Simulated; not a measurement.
# Single-point calculation, with input and output: Fe

- system: Fe (Im-3m, 1 atom in the cell)
- method: DFT PBE, scalar-relativistic, plane waves, PAW, spin-polarised

The structure derives from an entry of the Crystallography Open Database. Figures and captions count atoms from 1; the log counts them from 0 in places.

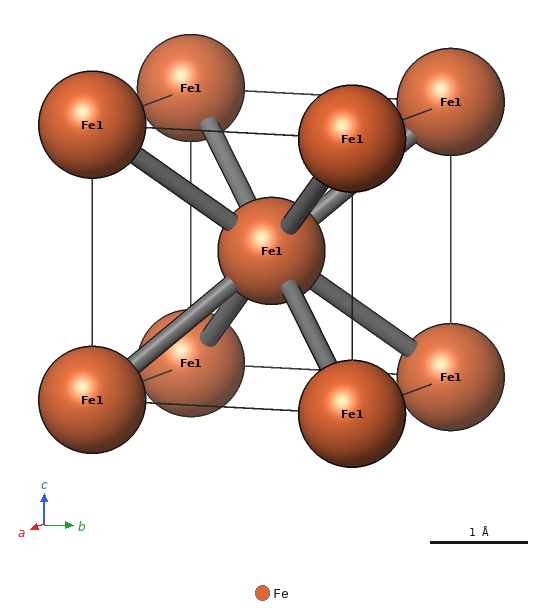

The structure as given in the input (ball-and-stick view of the cell 2 times as large as that of the calculation, set on its symmetry axes, seen slightly off an axis; atoms are numbered from 1 in the order of the input).

**Input**
```yaml
crystal:
  lattice:
    - [-1.443, 1.443, 1.443]
    - [1.443, -1.443, 1.443]
    - [1.443, 1.443, -1.443]
  atoms:
    - { symbol: Fe, position: [0.0, 0.0, 0.0], spin: 2.5 }
basis:
  ecutwfc: 420
  ecutrho_ratio: 4
kpoints:
  mp_grid: { grid: [22, 22, 22] }
hamiltonian:
  xc: pbe
scf:
  occupations: { method: gaussian, width: 0.05 }
output:
  forces: true
  stress: true
  eigenvalues: true
  populations: true
magnetization:
  spin_polarized: true
```

Hardware: 2 threads of Arm Neoverse V2, 128 GiB of memory available, shared host.

Launch command:
```bash
dft run input.yaml --threads 2 --pin off --max-ram 5120MiB --backend cpu --events-out ev --progress --plain --runs-dir out
```

**Output**
```
Engine: dft, aarch64-unknown-linux-gnu
Pseudopotentials: kind: paw
Pseudopotential: Fe, paw, valence charge 16, recommended cutoff 420 eV (normal), Fe.paw
Functional definition: PBE
  parameter kappa = 0.804
  parameter beta = 0.06672455060314922
  exchange = pbe_x(kappa = kappa, mu = beta*pi^2/3)
  correlation = pbe_c(beta = beta)
Crystal: 1 atoms, lattice volume = 12.019 Å³
Basis set: ecut = 420 eV, 225 PW (Γ), exchange–correlation on 36×36×36 points (8 copies of the dense FFT grid, shifted against one another)
Bands: 14, of which v1, the nominal top of the filled ones, is band 8 counted from 1 (7 counted from 0)
Symmetry: 48 space group operations
Space group: Im-3m (ITA 229), of the structure as read, at distance tolerance 2.3e-5 Å
Magnetic group: BNS 229.140 (UNI 1642), of the structure as read, at distance tolerance 2.3e-5 Å
k-points: 328 of 10648
Non-local potential: Fe, projectors of the file, l = 0: 3, l = 1: 2, l = 2: 3, l = 3: 1
PAW form: soft (Blöchl's): semilocal exchange-correlation on the pseudo side does not see the compensation charge
PAW one-centre angular grid: Fe, 590 points (default); XC on 64 Gauss nodes
Initial density: superposition of atomic densities (chi_scale 0.1, normalization cell)
Starting moments: Σ|m| = 2.5 μB on 1 of 1 site
Initial wavefunctions: pseudopotential atomic-orbital guess
Functional: x = pbe(κ = 0.804, μ = 0.2195149727645171), c = pbe(β = 0.06672455060314922)
SCF iter   1: F=—  HF=-4480.515981 eV  |F-HF|=—  |Δ(HF+E_count)|=         —  Δρ=7.15e-2 (↑7.05e-2 ↓7.15e-2)  dr2=1.44e0  dr2_m=6.76e-2  M=2.157 μB ∫|m|=2.196 μB  β_m=0.30  ethr=3.10e-3  ⟨swp⟩=4.6  Hψ=43737  notcnv=0
Mixer restart at iter 1: flushing history
preconditioner: auto → none  [metal: Δε(μ)=0.011 eV  Ē_g=13.898 eV  σ=0.050 eV  W_gap=0.12  n_scr=0 (ndim 8)  ℏωp=30.3 eV  f_vac=0.000  D(μ)=0.94/eV (n_scr^D=12)]
SCF iter   2: F=—  HF=-4479.923705 eV  |F-HF|=—  |Δ(HF+E_count)|=   5.92e-1  Δρ=4.95e-2 (↑4.95e-2 ↓2.62e-2)  dr2=5.17e-2  dr2_m=1.47e-1  M=2.370 μB ∫|m|=2.446 μB  β_m=0.28  ethr=3.10e-3  ⟨swp⟩=3.0  Hψ=22397  notcnv=0  defer=848
SCF iter   3: F=—  HF=-4480.103121 eV  |F-HF|=—  |Δ(HF+E_count)|=   1.79e-1  Δρ=2.22e-2 (↑2.22e-2 ↓2.09e-2)  dr2=3.74e-3  dr2_m=4.79e-2  M=2.290 μB ∫|m|=2.373 μB  β_m=0.54  ethr=3.23e-4  ⟨swp⟩=3.0  Hψ=18013  notcnv=0  defer=851
SCF iter   4: F=—  HF=-4480.417381 eV  |F-HF|=—  |Δ(HF+E_count)|=   3.14e-1  Δρ=1.54e-2 (↑1.54e-2 ↓5.45e-3)  dr2=1.42e-2  dr2_m=1.04e-2  M=2.281 μB ∫|m|=2.394 μB  β_m=0.60  ethr=2.34e-5  ⟨swp⟩=2.5  Hψ=18941  notcnv=0  defer=851
SCF iter   5: F=—  HF=-4480.459598 eV  |F-HF|=—  |Δ(HF+E_count)|=   4.22e-2  Δρ=1.01e-2 (↑1.01e-2 ↓1.51e-3)  dr2=8.53e-3  dr2_m=3.19e-3  M=2.277 μB ∫|m|=2.401 μB  β_m=0.80  ethr=2.34e-5  ⟨swp⟩=2.3  Hψ=17213  notcnv=0  defer=839
SCF iter   6: F=—  HF=-4480.463672 eV  |F-HF|=—  |Δ(HF+E_count)|=   4.07e-3  Δρ=3.23e-4 (↑2.66e-4 ↓3.23e-4)  dr2=4.45e-7  dr2_m=9.17e-6  M=2.260 μB ∫|m|=2.389 μB  β_m=0.90  ethr=2.34e-5  ⟨swp⟩=2.5  Hψ=16834  notcnv=0  defer=835
SCF iter   7: F=—  HF=-4480.463678 eV  |F-HF|=—  |Δ(HF+E_count)|=   6.11e-6  Δρ=3.44e-4 (↑3.44e-4 ↓2.45e-4)  dr2=1.05e-6  dr2_m=9.53e-6  M=2.261 μB ∫|m|=2.390 μB  β_m=0.90  ethr=2.78e-9  ⟨swp⟩=2.2  Hψ=15515  notcnv=0  defer=834
SCF iter   8: F=—  HF=-4480.463678 eV  |F-HF|=—  |Δ(HF+E_count)|=   2.24e-7  Δρ=1.53e-4 (↑1.53e-4 ↓1.37e-4)  dr2=1.76e-8  dr2_m=2.32e-6  M=2.261 μB ∫|m|=2.390 μB  β_m=0.95  ethr=2.78e-9  ⟨swp⟩=2.1  Hψ=12558  notcnv=0  defer=834
SCF iter   9: F=—  HF=-4480.463678 eV  |F-HF|=—  |Δ(HF+E_count)|=   1.63e-7  Δρ=5.89e-5 (↑5.89e-5 ↓3.05e-5)  dr2=9.53e-8  dr2_m=2.14e-7  M=2.261 μB ∫|m|=2.391 μB  β_m=0.97  ethr=1.10e-10  ⟨swp⟩=2.0  Hψ=14459  notcnv=0  defer=834
SCF iter  10: F=—  HF=-4480.463678 eV  |F-HF|=—  |Δ(HF+E_count)|=   1.52e-8  Δρ=1.11e-5 (↑1.11e-5 ↓2.89e-6)  dr2=1.05e-8  dr2_m=4.00e-9  M=2.261 μB ∫|m|=2.391 μB  β_m=0.99  ethr=1.10e-10  ⟨swp⟩=2.0  Hψ=12827  notcnv=0  defer=834
SCF iter  11: F=-4480.463678 eV  HF=-4480.463678 eV  |F-HF|=5.56e-10  |Δ(HF+E_count)|=  3.36e-10  Δρ=2.15e-6 (↑2.15e-6 ↓7.37e-7)  dr2=6.90e-10  dr2_m=7.21e-11  M=2.261 μB ∫|m|=2.391 μB  ethr=6.57e-11  ⟨swp⟩=5.3  Hψ=34560  notcnv=0
SCF 1 converged in 11 iterations: F = -4480.463678 eV  dr2 = 6.90e-10
  greatest PAW one-centre occupation: 1.001 electrons in one spin orbital (limit 2), on the Fe atom at site 0 (counted from 0), in its partial waves of l = 1
```

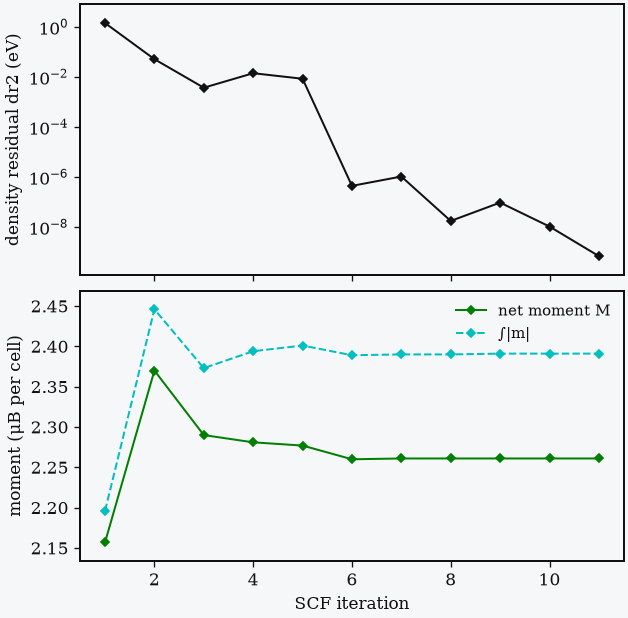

Convergence of the self-consistent field: density residual dr2 and magnetic moment against the SCF iteration. The residual falls unevenly and jumps up by a factor of two or more 3 times on the way down. The net moment goes from 2.2 to 2.3 μB per cell.

```
SCF converged after 11 iterations
Magnetization: 2.2608 μB (9.1304 up, 6.8696 down)
Absolute magnetization: 2.3908 μB (∫|ρ↑−ρ↓|, with the PAW one-centre terms)
Spin contamination: 0.0420 ħ² per cell (⟨S²⟩ above its minimum at these occupations)
Per-site moments (μB) at R_I (Å): [(2.3164754648462482, 1.0309815925702797)]
Free energy (F): -4480.463678 eV
Harris-Foulkes:  -4480.463678 eV  (|F-HF|=5.56e-10)
Internal energy: -4480.462223 eV  (E = F + TS)
E sigma→0 (E₀):  -4480.462951 eV
Entropy (-TS):   -0.001455 eV (-1.455 meV/atom)
Fermi energy:    17.249397 eV
--- Per-component energies (eV) ---
  E_band       = -229.858516
  E_kinetic    = 348.841220
  E_local      = -2133.198761  (includes V_loc(G=0)·N_el)
  E_nonlocal   = 219.168727
  E_hartree    = 892.810216
  E_xc         = -117.292662
  E_vxc        = -150.992849  (∫ρ·V_xc dr)
  E_paw        = -1366.581891  (= ΣΔE_a)
  E_vpaw       = -299.296590  (= ΣTr[D̂ρ^β])
  E_aug_tail   = 0.000890  (compensation charges beyond the density's cutoff)
  E_ewald      = -2324.209962
  E_smearing   = -0.001455  (= −TS)
  E_closure    = 0.000000  (closes the sum)
  Σ components = -4480.463678   (vs F -4480.463678, Δ=0.00e0)
--- Forces (eV/Å), atoms counted from 1 ---
  atom   1  Fe    -0.00000000     0.00000000     0.00000000
  max |Σ_I F_I| component: 9.86e-32 eV/Å
--- Stress (GPa, compression-positive) ---
       -9.600496      -0.000000      -0.000000
        0.000000      -9.600496      -0.000000
       -0.000000       0.000000      -9.600496
  P = ⅓ Tr σ = -9.6005 GPa (-96.005 kbar)
--- Band table (eV; the first three rows and the last of 656) ---
  k-point 0 ↑: bands = ["-70.7491", "-36.5854", "-36.5854", "-36.5854", "9.0836", "15.0787", "15.0787", "15.0787", "16.1931", "16.1931", "41.1614", "41.1614", "41.1614", "46.2445"]
  k-point 1 ↑: bands = ["-70.7478", "-36.5924", "-36.5878", "-36.5854", "9.1661", "15.0570", "15.0775", "15.1215", "16.1709", "16.1947", "40.6218", "41.0553", "41.1062", "45.7567"]
  k-point 2 ↑: bands = ["-70.7442", "-36.6129", "-36.5946", "-36.5854", "9.4107", "14.9941", "15.0691", "15.2478", "16.1147", "16.2000", "39.2691", "40.6735", "40.9596", "45.1659"]
  k-point 327 ↓: bands = ["-67.9021", "-34.1745", "-34.1745", "-34.1745", "14.6000", "14.6000", "19.6023", "19.6023", "19.6023", "26.9825", "26.9825", "26.9825", "33.3793", "33.3793"]
--- Löwdin populations: 1 site ---
  site symbol       q [e]    m [muB]
     0     Fe     15.7756     2.3349
  spilling = 0.014023 (of n_electrons = 16.000000)
```

**File populations.tsv**
```
# site	symbol	l	j	q_up	q_dn
# orbitals = lowdin
# n_electrons = 16.000000
# spilling = 0.014023
0	Fe	0_3S	-	0.993564	0.993874
0	Fe	0_4S	-	0.436480	0.489639
0	Fe	1_3P	-	2.998476	2.998199
0	Fe	2_3D	-	4.626766	2.238639
```

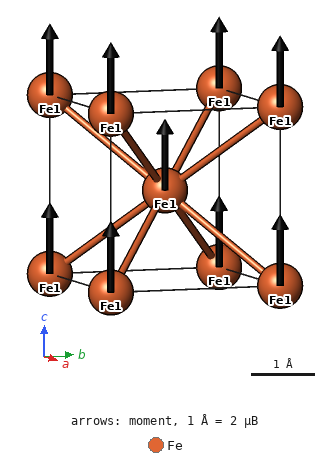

Magnetic moments of the sites as black arrows (ball-and-stick view of the cell 2 times as large as that of the calculation, set on its symmetry axes, seen slightly off an axis; atoms are numbered from 1 in the order of the input); small moments hardly show. The run is collinear, so the axis drawn is arbitrary. Site moments: Fe1 (2.32 μB). They are counted near the atoms and needn't add up to the moment of the cell.

**Key numbers**

| quantity | value |
| --- | --- |
| outcome | converged |
| space group (tolerance 0.01 Å) | Im-3m (229) |
| electrons treated | 16 |
| free energy | −4480.4637 eV |
| Fermi energy | 17.249 eV |
| gap on the k-point mesh | none (metallic) |
| net moment of the cell | 2.26 μB |
| integrated absolute moment | 2.39 μB |
| pressure | −9.60 GPa |
| largest force (length of the vector) | under 0.001 eV/Å |
| wall time | 5.8 s (CPU time 11 s) |
| peak memory | 0.43 GiB |

The cell is under a tension of 9.6 GPa at this level, so it is not at its equilibrium volume.
